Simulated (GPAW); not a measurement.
GeAs (P-1), treated twice.

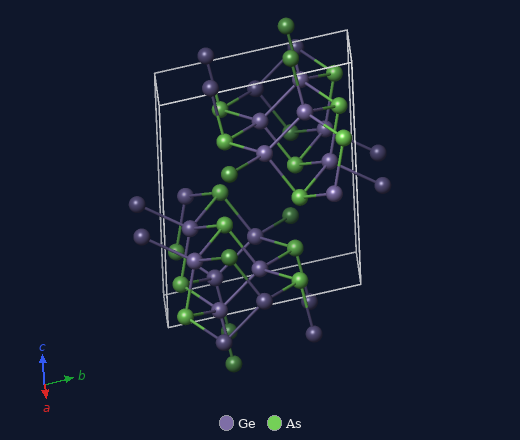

The structure (germanium purple, arsenic green). 2×1×1 cells are drawn. Some periodic images of atoms are drawn too.

The cell holds 12 atoms: 6 Ge and 6 As. Cell: a = 3.788 Å, b = 8.468 Å, c = 9.823 Å, α = 75.1°, β = 90.0°, γ = 77.1°.

```xyz
12
Lattice="3.7876 0.0000 0.0000 1.8880 8.2553 0.0000 0.0044 2.5854 9.4767" Properties=species:S:1:pos:R:3 pbc="T T T"
Ge    1.8918    4.5005    1.9816
Ge    3.7882    6.3402    7.4951
Ge    1.8889    2.3683    0.7660
Ge    3.7911    8.4724    8.7107
Ge    3.7861    2.1731    3.8799
Ge    1.8939    8.6676    5.5969
As    3.7852    6.0374    1.6823
As    1.8948    4.8033    7.7944
As    3.7813    1.0694    1.6525
As    1.8988    9.7713    7.8242
As    1.8926    3.7020    4.2930
As    3.7874    7.1387    5.1837
```

The cell and positions are those that the Materials Project relaxed with its own functionals (PBE, PBE+U or r2SCAN), kept fixed.

The first (GPAW, G0W0 on LDA, PAW, 4×2×2 mesh, 312 bands, screening to 60 eV, Godby-Needs plasmon pole) moved the gap on the mesh from 0.44 eV to 0.98 eV.

What gap does the second give (GPAW, one-shot PBE0 on LDA, PAW, 4×2×2 mesh, static)?

1.66 eV, that is +0.68 eV from the first. A hybrid holds a fixed share of exchange, and no screening is computed.

The 4×2×2 mesh is coarse for this cell, which bears on the long-range parts of exchange and screening.

Wall times in the study that this comes from, which may hold more runs than are used here (GPAW, GeAs, 12 atoms, cutoff 450 eV), all on 4 MPI ranks of Arm Neoverse V1, shared host:

| run | level | k-mesh | bands | screening cutoff | frequencies | wall time |
| --- | --- | --- | --- | --- | --- | --- |
| SCF | LDA | 6×4×4 | – | – | – | 2 min |
| states at fixed density | LDA | 4×2×2 | 682 | – | – | 13 min |
| G0W0 | LDA | 4×2×2 | 312 | 60 eV | plasmon pole | 4.5 min |
| hybrid levels | PBE0 on LDA | 4×2×2 | – | – | – | 5.8 s |

Each time is that of one step. Some steps read the files of earlier runs, which need not all be listed here.

[Paths, hosts, dates, memory and timing lines, banners, echoed tables and standing remarks are left out of the program output.]

[Logs are printed without paths, hosts, clocks, repeated set-up lines and the standing remarks that a program may print on its own settings, such as how far it seeks lower states.]

[Runs of the session that timed out or met a known fault of the program may be left out.]

[Hosts, paths, dates, database ids (printed as entryN), source tags and the programs' standing remarks are cut or masked in the printed files.]
